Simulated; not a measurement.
# C₂ClF₃O: a spread of methods and bases

Aim: run C₂ClF₃O under a spread of inputs, and see what each costs and gives.

Program: an electronic-structure code, Gaussian basis. Level of theory: the settings change from run to run. These are calculated values, not measurements.

## 1. The molecule

The structure was relaxed beforehand with PBE0-D4 in a triple-zeta def2 set.

7 atoms, charge 0, spin multiplicity 1.

Atoms are counted from 1 here; the program's logs count them from 0.

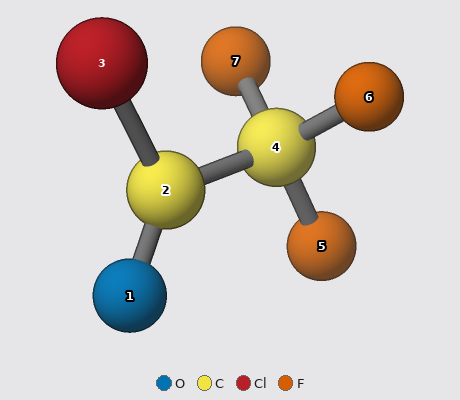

The geometry (oxygen blue, carbon yellow, chlorine red, fluorine orange); atoms are numbered from 1 in the order of the file.

Coordinates:

```
O     1.2805   -1.2596    0.5566
C     0.2192   -0.8090    0.3242
Cl   -1.2851   -1.6548    0.5677
C    -0.0034    0.6177   -0.2386
F     1.1598    1.2179   -0.4085
F    -0.7390    1.3324    0.6059
F    -0.6321    0.5554   -1.4073
```

## 2. RPA/def2-TZVPP

Set apart from the defaults: correlated electrons set to outside_noble_gas.

Contents of in.yaml:

```yaml
crystal:
  periodic: [false, false, false]
  atoms:
    - {symbol: O, position_ang: [1.280521, -1.259632, 0.556621]}
    - {symbol: C, position_ang: [0.219249, -0.809026, 0.324178]}
    - {symbol: Cl, position_ang: [-1.285059, -1.654812, 0.567729]}
    - {symbol: C, position_ang: [-0.003435, 0.617736, -0.238630]}
    - {symbol: F, position_ang: [1.159807, 1.217943, -0.408480]}
    - {symbol: F, position_ang: [-0.739008, 1.332357, 0.605873]}
    - {symbol: F, position_ang: [-0.632076, 0.555434, -1.407292]}
basis:
  gaussian: {orbitals: def2-TZVPP}
hamiltonian: {xc: {name: HF}}
correlation: {method: rpa, electrons: outside_noble_gas}
```

Command:

```sh
dft run in.yaml --threads 2 --pin off --events-out ev --progress --plain --max-ram 32768MiB --backend cpu
```

The program printed:

```text
Functional definition: HF
  name "HF"
  cite "Fock, Z. Phys. 61, 126 (1930) doi:10.1007/BF01340294"
  parent pbe
  exchange = exact_x
  correlation = 0
1502 factors; integrals over basis functions are off by at most 8.9e-4 eV
mean field evaluation 1: about -24718.4350 eV, gradient 5.7e1 eV
mean field evaluation 2: about -24718.7446 eV, gradient 5.7e1 eV
mean field evaluation 4: about -24724.6094 eV, gradient 5.2e0 eV
mean field evaluation 8: about -24724.7269 eV, gradient 7.2e-1 eV
mean field evaluation 16: about -24724.7314 eV, gradient 2.1e-6 eV
mean field -24724.73143485 eV, -908.6171212060 hartree, gradient 2.1e-6 eV, S^2 0.000000; 0 other end points of the search recorded, 0 dependent functions left out
11 core orbitals not correlated: weight in the atoms' cores, before any rotation towards them, 1.000 or more for the frozen orbitals, at most 0.000 for the correlated occupied ones
reference -24724.73143485 eV, -908.6171212060 hartree; 21, 21 occupied and 196, 196 virtual orbitals, 1502 factors
Total energy: -24769.72081280 eV, -910.2704503505 hartree
```

It took 7 s on 2 threads of AMD EPYC 7R13, shared host; peak memory 0.6 GiB.

## 3. wB97X/cc-pVTZ

This run has atoms shaken by 0.08 Å.

Contents of in.yaml:

```yaml
crystal:
  periodic: [false, false, false]
  atoms:
    - {symbol: O, position_ang: [1.429209, -1.272839, 0.454583]}
    - {symbol: C, position_ang: [0.359210, -0.989676, 0.351104]}
    - {symbol: Cl, position_ang: [-1.175173, -1.711001, 0.546604]}
    - {symbol: C, position_ang: [0.046389, 0.696166, -0.112412]}
    - {symbol: F, position_ang: [1.100653, 1.133884, -0.333772]}
    - {symbol: F, position_ang: [-0.705952, 1.346716, 0.596789]}
    - {symbol: F, position_ang: [-0.676671, 0.405145, -1.459929]}
basis:
  gaussian: {orbitals: cc-pVTZ}
hamiltonian: {xc: {name: wB97X}}
```

Same command.

The program printed:

```text
Functional definition: wB97X
  name "wB97X"
  cite "Chai & Head-Gordon, J. Chem. Phys. 128, 084106 (2008) doi:10.1063/1.2834918"
  cite "Becke, J. Chem. Phys. 107, 8554 (1997) doi:10.1063/1.475007"
  parameter omega = 0.3/bohr
  parameter cx = 0.157706
  parameter cx1 = 0.726479
  parameter cx2 = 1.04760
  parameter cx3 = -5.70635
  parameter cx4 = 13.2794
  parameter css1 = -4.33879
  parameter css2 = 18.2308
  parameter css3 = -31.7430
  parameter css4 = 17.2901
  parameter cos1 = 2.37031
  parameter cos2 = -11.3995
  parameter cos3 = 6.58405
  parameter cos4 = -3.78132
  # The coefficients of nought are those of the uniform gas.
  exchange = spin_sum(e_x_unif_sr(omega)*poly(b97_u_x, 1 - cx, cx1, cx2, cx3, cx4)) + cx*exact_x_sr(omega)
      + exact_x_lr(omega)
  correlation = spin_sum(e_c_pw_same_spin*poly(b97_u_same, 1, css1, css2, css3, css4))
      + integral(e_c_pw_opposite_spin*poly(b97_u_opposite, 1, cos1, cos2, cos3, cos4))
1218 factors; their error is unknown
227 factors; integrals over basis functions are off by at most 2.4e-5 eV
mean field evaluation 1: about -24788.0589 eV, gradient 6.2e1 eV
mean field evaluation 2: about -24784.2879 eV, gradient 8.4e1 eV
mean field evaluation 4: about -24793.9822 eV, gradient 3.1e0 eV
mean field evaluation 8: about -24793.9935 eV, gradient 1.7e-1 eV
mean field evaluation 16: about -24794.0187 eV, gradient 4.0e-4 eV
mean field -24794.01870128 eV, -911.1633812826 hartree, gradient 3.9e-5 eV, S^2 0.000000; 0 other end points of the search recorded, 0 dependent functions left out
reference -24794.01868221 eV, -911.1633805816 hartree; 32, 32 occupied and 182, 182 virtual orbitals, 1218 factors
Total energy: -24794.01868221 eV, -911.1633805816 hartree
```

Wall time 7.5 s (2 threads of AMD EPYC 7R13, shared host); peak memory 0.54 GiB.

## 4. r2SCANh/ANO-RCC-VTZP

This run has density fitting with cc-pVTZ-jkfit, a grid of angular degree 11, D4 dispersion.

Contents of in.yaml:

```yaml
crystal:
  periodic: [false, false, false]
  atoms:
    - {symbol: O, position_ang: [1.280521, -1.259632, 0.556621]}
    - {symbol: C, position_ang: [0.219249, -0.809026, 0.324178]}
    - {symbol: Cl, position_ang: [-1.285059, -1.654812, 0.567729]}
    - {symbol: C, position_ang: [-0.003435, 0.617736, -0.238630]}
    - {symbol: F, position_ang: [1.159807, 1.217943, -0.408480]}
    - {symbol: F, position_ang: [-0.739008, 1.332357, 0.605873]}
    - {symbol: F, position_ang: [-0.632076, 0.555434, -1.407292]}
basis:
  gaussian: {orbitals: ANO-RCC-VTZP, fitting: {mean_field: cc-pVTZ-jkfit}, final_grid: {core_spheres: 5, valence_spheres: 4, degree: 11}}
hamiltonian: {xc: {name: r2SCANh}, dispersion: d4}
```

The command is unchanged.

The program printed:

```text
Functional definition: r2SCANh
  name "r2SCANh"
  cite "Bursch, Neugebauer, Ehlert & Grimme, J. Chem. Phys. 156, 134105 (2022) doi:10.1063/5.0086040"
  cite "Furness, Kaplan, Ning, Perdew & Sun, J. Phys. Chem. Lett. 11, 8208 (2020) doi:10.1021/acs.jpclett.0c02405"
  cite "Furness, Kaplan, Ning, Perdew & Sun, J. Phys. Chem. Lett. 11, 9248 (2020) doi:10.1021/acs.jpclett.0c03077"
  parent r2scan
  parameter a = 0.1
  parameter k0 = 0.174
  parameter k1 = 0.065
  parameter a1 = 4.9479
  exchange = (1 - a)*r2scan_x(k0 = k0, k1 = k1, a1 = a1) + a*exact_x
  correlation = r2scan_c
595 factors; integrals over basis functions are off by at most 4.0e-1 eV
mean field evaluation 1: about -24836.3195 eV, gradient 5.9e1 eV
mean field evaluation 2: about -24811.5089 eV, gradient 1.3e2 eV
mean field evaluation 4: about -24841.4579 eV, gradient 7.2e0 eV
mean field evaluation 8: about -24841.6125 eV, gradient 1.2e0 eV
mean field evaluation 16: about -24841.6140 eV, gradient 2.1e-3 eV
mean field -24841.61404574 eV, -912.9124779303 hartree, gradient 4.3e-5 eV, S^2 0.000000; 0 other end points of the search recorded, 0 dependent functions left out
reference -24841.61406452 eV, -912.9124786205 hartree; 32, 32 occupied and 182, 182 virtual orbitals, 595 factors
Total energy: -24841.65731933 eV, -912.9140682053 hartree
Relativity: scalar
```

Run time: 4.7 s. Hardware: 2 threads of AMD EPYC 7R13, shared host.

## 5. B97/def2-TZVP

This run has unrestricted orbitals, coordinates scaled by 0.92.

Contents of in.yaml:

```yaml
crystal:
  periodic: [false, false, false]
  atoms:
    - {symbol: O, position_ang: [1.178080, -1.158861, 0.512092]}
    - {symbol: C, position_ang: [0.201709, -0.744304, 0.298244]}
    - {symbol: Cl, position_ang: [-1.182254, -1.522427, 0.522311]}
    - {symbol: C, position_ang: [-0.003160, 0.568317, -0.219540]}
    - {symbol: F, position_ang: [1.067022, 1.120508, -0.375801]}
    - {symbol: F, position_ang: [-0.679888, 1.225769, 0.557403]}
    - {symbol: F, position_ang: [-0.581510, 0.511000, -1.294709]}
basis:
  gaussian: {orbitals: def2-TZVP}
magnetization: {spin_polarized: true, initial_magnetization: 0}
hamiltonian: {xc: {name: B97}}
output: {forces: true}
```

Same command.

The program printed:

```text
Functional definition: B97
  name "B97"
  cite "Becke, J. Chem. Phys. 107, 8554 (1997) doi:10.1063/1.475007"
  parameter cx = 0.1943
  parameter cx0 = 0.8094
  parameter cx1 = 0.5073
  parameter cx2 = 0.7481
  parameter css0 = 0.1737
  parameter css1 = 2.3487
  parameter css2 = -2.4868
  parameter cos0 = 0.9454
  parameter cos1 = 0.7471
  parameter cos2 = -4.5961
  exchange = spin_sum(e_x_unif_s*poly(b97_u_x, cx0, cx1, cx2)) + cx*exact_x
  correlation = spin_sum(e_c_pw_same_spin*poly(b97_u_same, css0, css1, css2))
      + integral(e_c_pw_opposite_spin*poly(b97_u_opposite, cos0, cos1, cos2))
1242 factors; their error is unknown
mean field evaluation 1: about -24784.9604 eV, gradient 4.5e1 eV
mean field evaluation 2: about -24771.9631 eV, gradient 7.3e1 eV
mean field evaluation 4: about -24791.0460 eV, gradient 4.0e0 eV
mean field evaluation 8: about -24791.1500 eV, gradient 3.1e-1 eV
mean field evaluation 16: about -24791.1503 eV, gradient 1.7e-5 eV
mean field -24791.15026825 eV, -911.0579683129 hartree, gradient 1.7e-5 eV, S^2 0.000000; 0 other end points of the search recorded, 0 dependent functions left out
the calculation of the forces begins
reference -24791.15028410 eV, -911.0579688953 hartree; 32, 32 occupied and 191, 191 virtual orbitals, 1242 factors
Total energy: -24791.15028410 eV, -911.0579688953 hartree
Atom 0 at     1.178080    -1.158861     0.512092 Å, force    13.600985    -5.744287     2.967345 eV/Å
Atom 1 at     0.201709    -0.744304     0.298244 Å, force    -7.594267     3.103768    -1.618719 eV/Å
Atom 2 at    -1.182254    -1.522427     0.522311 Å, force    -5.299631    -3.190800     0.940275 eV/Å
Atom 3 at    -0.003160     0.568317    -0.219540 Å, force     0.322515    -2.294036     0.901945 eV/Å
Atom 4 at     1.067022     1.120508    -0.375801 Å, force     8.075675     3.987948    -1.110071 eV/Å
Atom 5 at    -0.679888     1.225769     0.557403 Å, force    -4.916510     4.710623     5.806433 eV/Å
Atom 6 at    -0.581510     0.511000    -1.294709 Å, force    -4.188768    -0.573216    -7.887208 eV/Å
Dipole moment:    -0.183977     0.035944    -0.024133 e Å
```

It took 14 s on 2 threads of AMD EPYC 7R13, shared host; peak memory 0.89 GiB.

Largest force 15.060 eV/Å, dipole 0.91 D, ⟨S²⟩ 0.000.

## 6. SPW92/6-31++G**

This run has atoms shaken by 0.03 Å, high accuracy, the search for lower states set to full.

Contents of in.yaml:

```yaml
crystal:
  periodic: [false, false, false]
  atoms:
    - {symbol: O, position_ang: [1.289011, -1.221440, 0.536304]}
    - {symbol: C, position_ang: [0.230430, -0.847561, 0.332093]}
    - {symbol: Cl, position_ang: [-1.325118, -1.641899, 0.606852]}
    - {symbol: C, position_ang: [-0.038678, 0.646065, -0.243072]}
    - {symbol: F, position_ang: [1.182879, 1.216795, -0.393319]}
    - {symbol: F, position_ang: [-0.817583, 1.324079, 0.584256]}
    - {symbol: F, position_ang: [-0.607954, 0.536208, -1.388596]}
basis:
  gaussian: {orbitals: "6-31++G**"}
hamiltonian: {xc: {name: SPW92}}
accuracy: high
scf: {lower_state_search: full}
output: {forces: true}
```

Launched as before.

The program printed:

```text
Functional definition: SPW92
  name "SPW92"
  cite "Dirac, Proc. Camb. Phil. Soc. 26, 376 (1930) doi:10.1017/S0305004100016108"
  cite "Slater, Phys. Rev. 81, 385 (1951) doi:10.1103/PhysRev.81.385"
  cite "Perdew & Wang, Phys. Rev. B 45, 13244 (1992) doi:10.1103/PhysRevB.45.13244"
  exchange = slater_x
  correlation = pw_c
2781 factors; integrals over basis functions are off by at most 3.6e-9 eV
mean field evaluation 1: about -24662.3246 eV, gradient 6.1e1 eV
mean field evaluation 2: about -24662.3170 eV, gradient 6.1e1 eV
mean field evaluation 4: about -24666.9016 eV, gradient 3.4e1 eV
mean field evaluation 8: about -24669.1607 eV, gradient 4.7e-1 eV
mean field evaluation 16: about -24669.1597 eV, gradient 2.0e-4 eV
mean field -24669.15972008 eV, -906.5748983558 hartree, gradient 3.7e-8 eV, S^2 0.000000; 0 other end points of the search recorded, 0 dependent functions left out
the calculation of the forces begins
reference -24669.15972512 eV, -906.5748985412 hartree; 32, 32 occupied and 105, 105 virtual orbitals, 2781 factors
Total energy: -24669.15972512 eV, -906.5748985412 hartree
Atom 0 at     1.289011    -1.221440     0.536304 Å, force     4.355561    -2.269588     0.985511 eV/Å
Atom 1 at     0.230430    -0.847561     0.332093 Å, force    -4.615286     3.634419    -1.120552 eV/Å
Atom 2 at    -1.325118    -1.641899     0.606852 Å, force     0.212785    -0.273138     0.028962 eV/Å
Atom 3 at    -0.038678     0.646065    -0.243072 Å, force     1.902815    -1.857033     1.706153 eV/Å
Atom 4 at     1.182879     1.216795    -0.393319 Å, force    -0.988487     0.077715     0.278573 eV/Å
Atom 5 at    -0.817583     1.324079     0.584256 Å, force     0.140949     0.499896     0.182627 eV/Å
Atom 6 at    -0.607954     0.536208    -1.388596 Å, force    -1.008337     0.187729    -2.061274 eV/Å
Dipole moment:    -0.178217     0.007844    -0.031782 e Å
```

Run time: 6.5 s. Hardware: 2 threads of AMD EPYC 7R13, shared host; peak memory 0.49 GiB.

Largest force 5.980 eV/Å, dipole 0.87 D.

(Part 1 of 2 ends here.)
